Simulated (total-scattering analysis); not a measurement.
# Amorphous Fe₅₂Co₄₈: neutron diffraction with two isotopes of Fe

Amorphous Fe₅₂Co₄₈ at 300 K, in a periodic box of 400 atoms; classical molecular dynamics, 2NN MEAM potential (Wang, Kwon, Kim and Lee, npj Comput. Mater. 9, 60 (2023)). The density is 8.00 g/cm³. All curves are averages over 8.0 ps. How it was made: 400 atoms placed at random at 7.37 g/cm³, melted at 2440 K for 8 ps, cooled at 200 K/ps. So fast a quench leaves no time for crystals. F(Q) was worked out twice from the same atoms, with all Fe as ⁵⁶Fe and as ⁵⁴Fe.

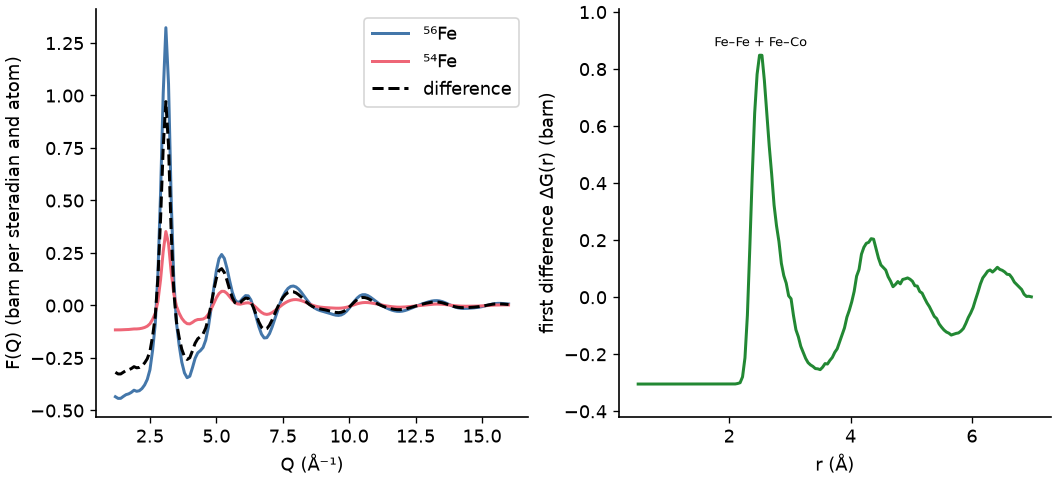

⁵⁶Fe scatters neutrons with a length of 10.10 fm, ⁵⁴Fe with 4.20 fm. All other atoms scatter as before, so in the difference of the two F(Q) every pair without Fe cancels. What is left weighs Fe–Fe with 76 % and Fe–Co with 24 %. The right panel shows the same difference by distance, taken straight from the pair functions: a peak at 2.52 Å for Fe–Fe and Fe–Co.

The run (LAMMPS, dynamics of 29927 steps in all, Fe21Co19, 400 atoms) took 3.1 min on 1 thread of Intel Xeon 6975P-C (Granite Rapids), shared host.
